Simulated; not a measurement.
**SiN+ (singlet): the correlation ladder at distance Si1–N2 = 1.926 Å, cc-pVDZ**

How much of the correlation energy of SiN+ (singlet) does each wave-function method recover here?

The runs use an electronic-structure code, Gaussian basis; cc-pVDZ, core rule «outside noble gas», up to 6 orbitals frozen.

To be run: UHF; CCSD(T) on RHF; CCSD(T) on UHF; BCCD(T) on RHF; CISD; CCSDT(Q) on RHF; CCSDT(Q) on UHF; CCSDTQ on RHF; CASSCF and MRCISD+Q, 2 electrons in 2 orbitals; CASSCF and NEVPT2, 2 electrons in 2 orbitals; CASSCF and MRCISD+Q, 8 electrons in 8 orbitals; CASSCF and NEVPT2, 8 electrons in 8 orbitals.

24 further runs of the same task are left out: 2 for a known fault of the program, 18 that didn't finish, 4 set aside as unsound or not needed.

## 1. The system

The geometry derives from a PBE0/def2-TZVP stationary point (not a proven minimum). One bond is set to the value named and the two fragments are kept rigid.

2 atoms, charge 1, spin multiplicity 1.

Atoms are counted from 1 here; the program's logs count them from 0.

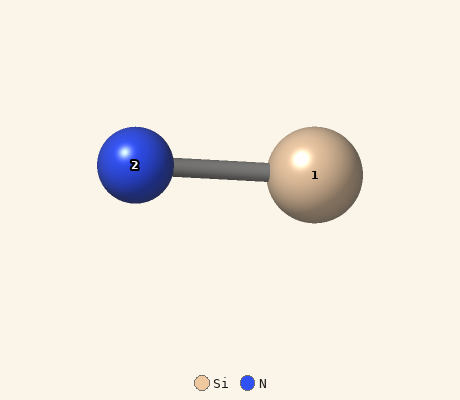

The structure; silicon light orange, nitrogen blue; atoms are numbered from 1 in the order of the file.

In the tables R marks a restricted determinant and U an unrestricted one; 'pair' is the active space of 2 electrons in 2 orbitals; 'valence' is the active space of 8 electrons in 8 orbitals; energies count from the table's Hartree-Fock row.

## 2. UHF

Contents of in.yaml:

```yaml
crystal:
  periodic: [false, false, false]
  atoms:
    - {symbol: Si, position_ang: [0.000000, 0.000000, 0.000000]}
    - {symbol: N, position_ang: [0.000000, 0.000000, 1.926000]}
basis:
  gaussian: {orbitals: cc-pVDZ}
total_charge: 1
magnetization: {spin_polarized: true, initial_magnetization: 0}
hamiltonian: {xc: hf}
output: {orbitals: {seedname: orbitals}}
```

Run with:

```sh
$ dft run in.yaml --threads 1 --pin off --events-out ev --progress --plain --max-ram 2393MiB
```

Output:

```text
Functional definition: HF
  name "HF"
  cite "Fock, Z. Phys. 61, 126 (1930) doi:10.1007/BF01340294"
  parent pbe
  exchange = exact_x
  correlation = 0
321 factors; integrals over basis functions are off by at most 7.9e-4 eV
mean field evaluation 1: about -9308.4143 eV, gradient 5.4e1 eV
mean field evaluation 2: about -9308.4604 eV, gradient 5.4e1 eV
mean field evaluation 4: about -9326.0515 eV, gradient 1.2e1 eV
mean field evaluation 8: about -9327.8783 eV, gradient 3.3e-1 eV
mean field evaluation 16: about -9328.2864 eV, gradient 2.6e0 eV
mean field evaluation 32: about -9332.0453 eV, gradient 3.4e-2 eV
mean field evaluation 64: about -9321.2681 eV, gradient 2.9e1 eV
mean field evaluation 96: about -9326.1830 eV, gradient 1.2e1 eV
mean field evaluation 128: about -9324.3177 eV, gradient 1.1e1 eV
mean field evaluation 160: about -9330.2915 eV, gradient 5.7e-1 eV
mean field evaluation 192: about -9326.2210 eV, gradient 1.8e1 eV
mean field evaluation 224: about -9329.1596 eV, gradient 8.3e0 eV
mean field evaluation 256: about -9326.6008 eV, gradient 7.2e0 eV
mean field evaluation 288: about -9327.8916 eV, gradient 4.8e-3 eV
mean field evaluation 320: about -9327.0182 eV, gradient 6.8e0 eV
mean field evaluation 352: about -9326.6248 eV, gradient 1.2e1 eV
mean field -9332.04536668 eV, -342.9463417378 hartree, gradient 9.0e-6 eV, S^2 1.006548; 9 other end points of the search recorded, 0 dependent functions left out
reference -9332.04536668 eV, -342.9463417378 hartree; 10, 10 occupied and 22, 22 virtual orbitals, 321 factors
Total energy: -9332.04536668 eV, -342.9463417378 hartree
```

Wall time 0.93 s (1 thread of Arm Neoverse V1, shared host).

From the report: ⟨S²⟩ of the determinant 1.007 (pure singlet: 0.00). The determinant is far from a pure spin state, so its energy mixes those of several spin states (harmless only where they are near-degenerate, as at dissociation).

The unrestricted solution breaks the spin symmetry, so the restricted determinant is unstable here.

## 3. CCSD(T) on RHF

Changes to in.yaml since step 2:

```diff
@@ -8,4 +8,3 @@
 total_charge: 1
-magnetization: {spin_polarized: true, initial_magnetization: 0}
-hamiltonian: {xc: hf}
-output: {orbitals: {seedname: orbitals}}
+magnetization: {spin_polarized: false}
+correlation: {method: ccsd_t, electrons: outside_noble_gas}
```

Same command.

Output (excerpt; [...] marks lines left out):

```text
Functional definition: HF
  name "HF"
  cite "Fock, Z. Phys. 61, 126 (1930) doi:10.1007/BF01340294"
  parent pbe
[...]
321 factors; integrals over basis functions are off by at most 7.9e-4 eV
[...]
mean field -9330.32206579 eV, -342.8830115985 hartree, gradient 1.2e-6 eV, S^2 0.000000; 10 other end points of the search recorded, 0 dependent functions left out; unrestricted orbitals would lower it
[...]
determinant -9330.32206579 eV, -342.8830115985 hartree, with singles and doubles -9336.15748898 eV, -343.0974594453 hartree
determinant -9327.89160977 eV, -342.7936939869 hartree, with singles and doubles -9335.08221908 eV, -343.0579440053 hartree
[...]
unrestricted determinant -9332.04536667 eV, -342.9463417377 hartree, S^2 1.0065
6 core orbitals not correlated: weight in the atoms' cores, before any rotation towards them, 1.000 or more for the frozen orbitals, at most 0.000 for the correlated occupied ones
reference -9330.32206579 eV, -342.8830115985 hartree; 4, 4 occupied and 22, 22 virtual orbitals, 321 factors
second order -4.73088527 eV of doubles, -0.00000000 eV of singles
cycle   1  -5.83771946 eV  change   -2.3e-3 eV  update   5.9e-3
[...]
cycle  13  -5.85332169 eV  change    3.6e-6 eV  update   4.2e-6
perturbative correction -0.27313428 eV, -0.0100374998 hartree
Total energy: -9336.44852176 eV, -343.1081547027 hartree
```

It took 1.6 s on 1 thread of Arm Neoverse V1, shared host.

From the report: correlation -6.1265 eV; T1 0.036; largest double amplitude 0.10.

## 4. CCSD(T) on UHF

Changes to in.yaml since step 3:

```diff
@@ -8,3 +8,3 @@
 total_charge: 1
-magnetization: {spin_polarized: false}
+magnetization: {spin_polarized: true, initial_magnetization: 0}
 correlation: {method: ccsd_t, electrons: outside_noble_gas}
```

Same command.

Output (excerpt; [...] marks lines left out):

```text
Functional definition: HF
  name "HF"
  cite "Fock, Z. Phys. 61, 126 (1930) doi:10.1007/BF01340294"
  parent pbe
[...]
321 factors; integrals over basis functions are off by at most 7.9e-4 eV
[...]
mean field -9332.04536668 eV, -342.9463417378 hartree, gradient 5.9e-7 eV, S^2 1.006548; 26 other end points of the search recorded, 0 dependent functions left out
determinant -9332.04536668 eV, -342.9463417378 hartree, with singles and doubles -9337.25270361 eV, -343.1377078405 hartree
determinant -9331.32474361 eV, -342.9198593286 hartree, with singles and doubles -9336.54186132 eV, -343.1115848682 hartree
determinant -9331.14541322 eV, -342.9132690582 hartree, with singles and doubles -9336.57168833 eV, -343.1126809904 hartree
determinant -9330.95923015 eV, -342.9064269566 hartree, with singles and doubles -9336.63347487 eV, -343.1149516040 hartree
[...]
determinant -9328.93542498 eV, -342.8320534885 hartree, with singles and doubles -9334.77437599 eV, -343.0466309803 hartree
determinant -9327.89160977 eV, -342.7936939869 hartree, with singles and doubles -9335.08069273 eV, -343.0578879127 hartree
6 core orbitals not correlated: weight in the atoms' cores, before any rotation towards them, 1.000 or more for the frozen orbitals, at most 0.000 for the correlated occupied ones
reference -9332.04536668 eV, -342.9463417378 hartree; 4, 4 occupied and 22, 22 virtual orbitals, 321 factors
second order -4.13332327 eV of doubles, -0.00000000 eV of singles
cycle   1  -5.21356525 eV  change   -6.2e-3 eV  update   9.0e-3
[...]
cycle  10  -5.27458565 eV  change   -8.0e-7 eV  update   6.3e-6
perturbative correction -0.29623026 eV, -0.0108862612 hartree
WARN: the results are in doubt because among natural orbitals full CI differs from the method by +1.411 eV
Total energy: -9337.61618259 eV, -343.1510654465 hartree
In doubt: among natural orbitals full CI differs from the method by +1.411 eV
```

Wall time 4.9 s (1 thread of Arm Neoverse V1, shared host).

From the report: ⟨S²⟩ of the determinant 1.007 (pure singlet: 0.00); correlation -5.5708 eV; T1 0.031; largest double amplitude 0.17. The determinant is far from a pure spin state, so its energy mixes those of several spin states (harmless only where they are near-degenerate, as at dissociation). Mind the lines of doubt at the end of the log.

## 5. BCCD(T) on RHF

Changes to in.yaml since step 4:

```diff
@@ -8,3 +8,3 @@
 total_charge: 1
-magnetization: {spin_polarized: true, initial_magnetization: 0}
-correlation: {method: ccsd_t, electrons: outside_noble_gas}
+magnetization: {spin_polarized: false}
+correlation: {method: bccd_t, electrons: outside_noble_gas}
```

Same command.

Output (excerpt; [...] marks lines left out):

```text
Functional definition: HF
  name "HF"
  cite "Fock, Z. Phys. 61, 126 (1930) doi:10.1007/BF01340294"
  parent pbe
[...]
321 factors; integrals over basis functions are off by at most 7.9e-4 eV
[...]
mean field -9330.32206579 eV, -342.8830115985 hartree, gradient 1.2e-6 eV, S^2 0.000000; 10 other end points of the search recorded, 0 dependent functions left out; unrestricted orbitals would lower it
[...]
determinant -9330.32206579 eV, -342.8830115985 hartree, with singles and doubles -9336.15748898 eV, -343.0974594453 hartree
determinant -9327.89160977 eV, -342.7936939869 hartree, with singles and doubles -9335.08221908 eV, -343.0579440053 hartree
[...]
unrestricted determinant -9332.04536667 eV, -342.9463417377 hartree, S^2 1.0065
6 core orbitals not correlated: weight in the atoms' cores, before any rotation towards them, 1.000 or more for the frozen orbitals, at most 0.000 for the correlated occupied ones
reference -9330.32206579 eV, -342.8830115985 hartree; 4, 4 occupied and 22, 22 virtual orbitals, 321 factors
second order -4.73088527 eV of doubles, -0.00000000 eV of singles
cycle   1  -5.80465498 eV  change    3.1e-2 eV  update   2.6e-2
[...]
cycle  15  -5.82323264 eV  change   -5.5e-6 eV  update   5.5e-6
perturbative correction -0.29787997 eV, -0.0109468869 hartree
Total energy: -9336.44317840 eV, -343.1079583377 hartree
```

It took 1.7 s on 1 thread of Arm Neoverse V1, shared host.

From the report: correlation -6.1211 eV; largest double amplitude 0.11.

## 6. CISD

Changes to in.yaml since step 5:

```diff
@@ -8,3 +8,2 @@
 total_charge: 1
-magnetization: {spin_polarized: false}
-correlation: {method: bccd_t, electrons: outside_noble_gas}
+correlation: {active_space: {ras: {orbitals: [4, 0, 22], electrons: 8, max_holes: 2, max_particles: 2}, fixed_orbitals: true}}
```

The command is unchanged.

Output:

```text
Functional definition: HF
  name "HF"
  cite "Fock, Z. Phys. 61, 126 (1930) doi:10.1007/BF01340294"
  parent pbe
  exchange = exact_x
  correlation = 0
321 factors; integrals over basis functions are off by at most 7.9e-4 eV
mean field evaluation 1: about -9308.4047 eV, gradient 7.6e1 eV
mean field evaluation 2: about -9308.4068 eV, gradient 7.6e1 eV
mean field evaluation 4: about -9326.0221 eV, gradient 1.8e1 eV
mean field evaluation 8: about -9327.8914 eV, gradient 4.8e-1 eV
mean field evaluation 16: about -9328.1120 eV, gradient 1.6e0 eV
mean field evaluation 32: about -9330.3220 eV, gradient 7.9e-2 eV
mean field evaluation 64: about -9327.8880 eV, gradient 5.9e-1 eV
mean field evaluation 96: about -9320.0344 eV, gradient 1.6e1 eV
mean field evaluation 128: about -9327.8916 eV, gradient 6.8e-2 eV
mean field -9330.32206579 eV, -342.8830115985 hartree, gradient 1.2e-6 eV, S^2 0.000000; 10 other end points of the search recorded, 0 dependent functions left out
reference -9330.32206579 eV, -342.8830115985 hartree; 10, 10 occupied and 22, 22 virtual orbitals, 321 factors
state -9335.70556014 eV, -343.0808513667 hartree
Total energy: -9335.70556014 eV, -343.0808513667 hartree
```

Wall time 0.9 s (1 thread of Arm Neoverse V1, shared host).

From the report: 2,923 determinants.

## 7. CCSDT(Q) on RHF

Changes to in.yaml since step 6:

```diff
@@ -8,2 +8,3 @@
 total_charge: 1
-correlation: {active_space: {ras: {orbitals: [4, 0, 22], electrons: 8, max_holes: 2, max_particles: 2}, fixed_orbitals: true}}
+magnetization: {spin_polarized: false}
+correlation: {method: ccsdt_q, electrons: outside_noble_gas}
```

The command is unchanged.

Output (excerpt; [...] marks lines left out):

```text
Functional definition: HF
  name "HF"
  cite "Fock, Z. Phys. 61, 126 (1930) doi:10.1007/BF01340294"
  parent pbe
[...]
574 factors; integrals over basis functions are off by at most 1.2e-7 eV
[...]
mean field -9330.32208307 eV, -342.8830122335 hartree, gradient 1.3e-6 eV, S^2 0.000000; 9 other end points of the search recorded, 0 dependent functions left out; unrestricted orbitals would lower it
[...]
determinant -9330.32208307 eV, -342.8830122335 hartree, with singles and doubles -9336.15752191 eV, -343.0974606553 hartree
determinant -9327.89164595 eV, -342.7936953166 hartree, with singles and doubles -9335.08224858 eV, -343.0579450893 hartree
[...]
unrestricted determinant -9332.04539194 eV, -342.9463426664 hartree, S^2 1.0065
6 core orbitals not correlated: weight in the atoms' cores, before any rotation towards them, 1.000 or more for the frozen orbitals, at most 0.000 for the correlated occupied ones
reference -9330.32208307 eV, -342.8830122335 hartree; 4, 4 occupied and 22, 22 virtual orbitals, 574 factors
second order -4.73091279 eV of doubles, -0.00000000 eV of singles
cycle   1  -5.32640128 eV  change   -6.0e-1 eV  update   1.2e-1
[...]
cycle  47  -6.29912963 eV  change    2.4e-7 eV  update   1.7e-7
perturbative correction -0.10524867 eV, -0.0038678173 hartree
WARN: these amplitudes may be one of several solutions (largest doubles amplitude 0.51, level shift 0.00 eV)
Total energy: -9336.72646137 eV, -343.1183687948 hartree
```

Run time: 3.5 s. Hardware: 1 thread of Arm Neoverse V1, shared host.

From the report: correlation -6.4044 eV; T1 0.032; largest double amplitude 0.51. The report flags that the cluster equations may have other roots.

## 8. CCSDT(Q) on UHF

Changes to in.yaml since step 7:

```diff
@@ -8,3 +8,3 @@
 total_charge: 1
-magnetization: {spin_polarized: false}
+magnetization: {spin_polarized: true, initial_magnetization: 0}
 correlation: {method: ccsdt_q, electrons: outside_noble_gas}
```

The command is unchanged.

Output (excerpt; [...] marks lines left out):

```text
Functional definition: HF
  name "HF"
  cite "Fock, Z. Phys. 61, 126 (1930) doi:10.1007/BF01340294"
  parent pbe
[...]
574 factors; integrals over basis functions are off by at most 1.2e-7 eV
[...]
mean field -9332.04539195 eV, -342.9463426664 hartree, gradient 1.2e-6 eV, S^2 1.006548; 26 other end points of the search recorded, 0 dependent functions left out
determinant -9332.04539195 eV, -342.9463426664 hartree, with singles and doubles -9337.25274014 eV, -343.1377091830 hartree
determinant -9331.32477495 eV, -342.9198604802 hartree, with singles and doubles -9336.54189246 eV, -343.1115860127 hartree
determinant -9331.14544868 eV, -342.9132703614 hartree, with singles and doubles -9336.57172335 eV, -343.1126822774 hartree
determinant -9330.95925929 eV, -342.9064280276 hartree, with singles and doubles -9336.63350704 eV, -343.1149527861 hartree
[...]
determinant -9328.93546129 eV, -342.8320548228 hartree, with singles and doubles -9334.77440029 eV, -343.0466318735 hartree
determinant -9327.89164595 eV, -342.7936953166 hartree, with singles and doubles -9335.08072215 eV, -343.0578889939 hartree
6 core orbitals not correlated: weight in the atoms' cores, before any rotation towards them, 1.000 or more for the frozen orbitals, at most 0.000 for the correlated occupied ones
reference -9332.04539195 eV, -342.9463426664 hartree; 4, 4 occupied and 22, 22 virtual orbitals, 574 factors
second order -4.13334124 eV of doubles, -0.00000000 eV of singles
cycle   1  -4.73791902 eV  change   -6.0e-1 eV  update   1.0e-1
[...]
cycle  32  -5.93670866 eV  change    1.1e-7 eV  update   1.8e-7
perturbative correction -0.09217952 eV, -0.0033875347 hartree
WARN: the results are in doubt because among natural orbitals full CI differs from the method by +1.493 eV
Total energy: -9338.07428012 eV, -343.1679002204 hartree
In doubt: among natural orbitals full CI differs from the method by +1.493 eV
```

Wall time 12 s (1 thread of Arm Neoverse V1, shared host).

From the report: ⟨S²⟩ of the determinant 1.007 (pure singlet: 0.00); correlation -6.0289 eV; T1 0.024; largest double amplitude 0.50. The determinant is far from a pure spin state, so its energy mixes those of several spin states (harmless only where they are near-degenerate, as at dissociation). The program marks this result as in doubt; its last lines say why.

## 9. CCSDTQ on RHF

Changes to in.yaml since step 8:

```diff
@@ -8,3 +8,3 @@
 total_charge: 1
-magnetization: {spin_polarized: true, initial_magnetization: 0}
-correlation: {method: ccsdt_q, electrons: outside_noble_gas}
+magnetization: {spin_polarized: false}
+correlation: {method: ccsdtq, electrons: outside_noble_gas}
```

Same command.

Output (excerpt; [...] marks lines left out):

```text
Functional definition: HF
  name "HF"
  cite "Fock, Z. Phys. 61, 126 (1930) doi:10.1007/BF01340294"
  parent pbe
[...]
574 factors; integrals over basis functions are off by at most 1.2e-7 eV
[...]
mean field -9330.32208307 eV, -342.8830122335 hartree, gradient 1.3e-6 eV, S^2 0.000000; 9 other end points of the search recorded, 0 dependent functions left out; unrestricted orbitals would lower it
[...]
determinant -9330.32208307 eV, -342.8830122335 hartree, with singles and doubles -9336.15752191 eV, -343.0974606553 hartree
determinant -9327.89164595 eV, -342.7936953166 hartree, with singles and doubles -9335.08224858 eV, -343.0579450893 hartree
[...]
unrestricted determinant -9332.04539194 eV, -342.9463426664 hartree, S^2 1.0065
6 core orbitals not correlated: weight in the atoms' cores, before any rotation towards them, 1.000 or more for the frozen orbitals, at most 0.000 for the correlated occupied ones
reference -9330.32208307 eV, -342.8830122335 hartree; 4, 4 occupied and 22, 22 virtual orbitals, 574 factors
second order -4.73091279 eV of doubles, -0.00000000 eV of singles
cycle   1  -5.32640128 eV  change   -6.0e-1 eV  update   1.2e-1
[...]
cycle  12  -6.39350391 eV  change    1.7e-7 eV  update   6.3e-8
WARN: these amplitudes may be one of several solutions (largest doubles amplitude 0.65, level shift 0.00 eV)
Total energy: -9336.71558698 eV, -343.1179691685 hartree
```

Run time: 84 s. Hardware: 1 thread of Arm Neoverse V1, shared host; peak memory 0.31 GiB.

From the report: correlation -6.3935 eV; T1 0.031; largest double amplitude 0.65. The report flags that the cluster equations may have other roots.

## 10. CASSCF and MRCISD+Q, 2 electrons in 2 orbitals

Changes to in.yaml since step 9:

```diff
@@ -8,3 +8,2 @@
 total_charge: 1
-magnetization: {spin_polarized: false}
-correlation: {method: ccsdtq, electrons: outside_noble_gas}
+correlation: {method: fic_mrcisd_q, electrons: outside_noble_gas, active_space: {window: {electrons: 2, orbitals: 2}}}
```

Same command.

Output (excerpt; [...] marks lines left out):

```text
Functional definition: HF
  name "HF"
  cite "Fock, Z. Phys. 61, 126 (1930) doi:10.1007/BF01340294"
  parent pbe
[...]
321 factors; integrals over basis functions are off by at most 7.9e-4 eV
[...]
mean field -9330.32206579 eV, -342.8830115985 hartree, gradient 1.2e-6 eV, S^2 0.000000; 10 other end points of the search recorded, 0 dependent functions left out; unrestricted orbitals would lower it
reference -9330.32206579 eV, -342.8830115985 hartree; 10, 10 occupied and 22, 22 virtual orbitals, 321 factors
state -9330.93731160 eV, -342.9056214648 hartree
contracted CI cycle   1: correlation 0.00000000 eV, 0.0000000000 hartree, residual 1.80e1 eV
contracted CI cycle   2: correlation -4.57923488 eV, -0.1682837778 hartree, residual 3.38e0 eV
contracted CI cycle   3: correlation -4.82849515 eV, -0.1774439239 hartree, residual 1.48e0 eV
contracted CI cycle   4: correlation -4.87648966 eV, -0.1792076897 hartree, residual 6.98e-1 eV
[...]
contracted CI cycle  10: correlation -4.96674143 eV, -0.1825243812 hartree, residual 2.19e-2 eV
contracted CI cycle  11: correlation -4.96675801 eV, -0.1825249902 hartree, residual 1.42e-2 eV
contracted CI cycle  12: correlation -4.96676526 eV, -0.1825252568 hartree, residual 9.25e-3 eV
contracted CI cycle  13: correlation -4.96676762 eV, -0.1825253435 hartree, residual 4.21e-3 eV
contracted CI cycle  14: correlation -4.96676809 eV, -0.1825253608 hartree, residual 1.70e-3 eV
contracted CI cycle  15: correlation -4.96676817 eV, -0.1825253635 hartree, residual 7.17e-4 eV
contracted CI cycle  16: correlation -4.96676818 eV, -0.1825253640 hartree, residual 3.40e-4 eV
state -9330.85172348 eV, -342.9024761593 hartree; corrected -9336.42090171 eV, -343.1071396844 hartree
state -9330.88656266 eV, -342.9037564758 hartree; corrected -9336.46151263 eV, -343.1086321082 hartree
WARN: the results are in doubt because another end's mean lies 0.051 eV lower, and its corrected mean 0.006 eV higher
Total energy: -9336.46151263 eV, -343.1086321082 hartree
In doubt: another end's mean lies 0.051 eV lower, and its corrected mean 0.006 eV higher
```

Run time: 1.8 s. Hardware: 1 thread of Arm Neoverse V1, shared host.

From the report: 4 determinants; active occupations 1.96, 0.04. The program marks this result as in doubt; its last lines say why.

(Part 1 of 2 ends here.)
